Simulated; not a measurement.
# Bands of SiO₂ along high-symmetry lines by PBEsol and r²SCAN

SiO₂, tetragonal, space group I4̄2d (No. 122); a = 4.982 Å and c = 7.336 Å. The same cell and path were run with PBEsol and r²SCAN. Each set has its zero at its own valence-band top.

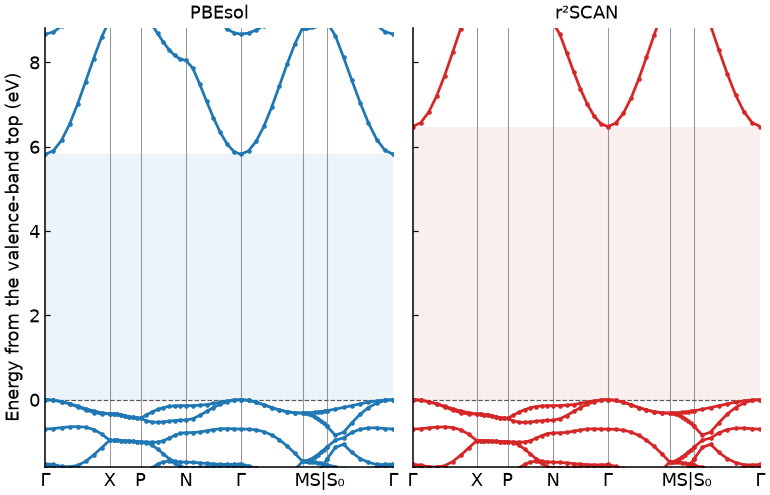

| functional | gap on the path (eV) | smallest vertical gap (eV) | valence top | conduction bottom |
| --- | --- | --- | --- | --- |
| PBEsol | 5.82 | 5.82 | Γ | Γ |
| r²SCAN | 6.48 | 6.48 | Γ | Γ |

r²SCAN gives the widest gap on this path, 6.48 eV, and PBEsol the narrowest, 5.82 eV: 0.66 eV apart. Both band edges stay at the same points. This is not the usual form of SiO₂, which has the space group P3₁21.

Values given without a source come from calculations.

Measured cost of the runs behind these results (SCF, dense-mesh levels and bands, from a saved state, SiO2, 6 atoms, k-mesh 6×6×6, cutoff 600 eV, dense mesh 12×12×12), all on 8 threads of Arm Neoverse V2, shared host:

| level | wall time |
| --- | --- |
| PBEsol | 8.7 s |
| r2SCAN | 14 s |

Each time is that of one step. Some steps read the files of earlier runs, which need not all be listed here.
